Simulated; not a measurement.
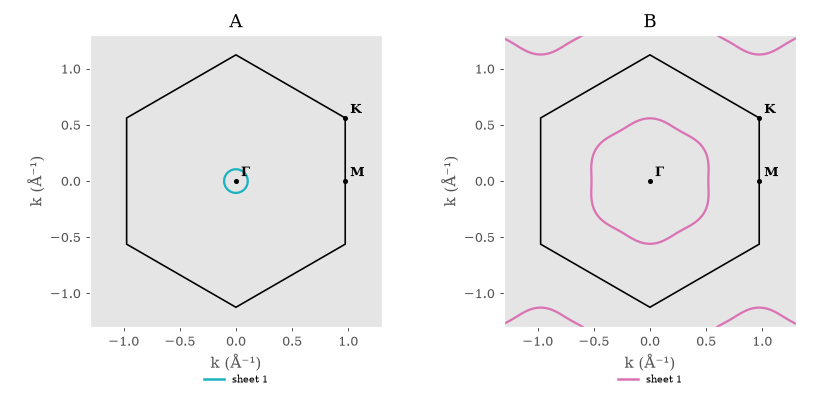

Constant-energy contours of a Ga2SeS monolayer (space group of the slab cell P3m1) near its two band edges (0.20 eV into the valence band, 0.20 eV into the conduction band), in unknown order.

Computed with DFT PBE, scalar-relativistic, plane waves, PAW; levels and slopes on a dense k mesh at the converged density. No spin polarisation. The levels come from a k mesh of 54×54×1 points. Cell and positions as given, without relaxation. The cell comes from a database of computed structures, not from a measurement.

Masses come from a second pass at points close to the extrema; at the energies drawn a band may no longer be parabolic.

Which panel shows the holes and which the electrons?

Answer. B shows the valence band (holes), A the conduction band (electrons).

Describe the extrema and the gap.

Answer. Valence band (extrema up to 0.20 eV from the edge): six equivalent maxima on the K–Γ line, principal masses 1.75 and 6.41 mₑ. Band 24 forms the valence edge. The surfaces also take in Γ, where this band lies 0.12 eV below its edge, so they needn't be separate pockets.
Conduction band (extrema up to 0.20 eV from the edge): one minimum at Γ, mass 0.19 mₑ in all directions. Band 25 forms the conduction edge.
The gap is indirect, 1.97 eV at this level of theory (semilocal functionals give gaps that are too small, and can reorder valleys that lie close).

Spin-orbit coupling, left out here, can change the gap, its kind, the place of the band edges and the masses, since the compound holds Se.

Time for the whole run: 66 s on 1 thread of AMD EPYC 9R45 96-Core Processor (Zen 5), on a shared host, peak memory 1.1 GiB.
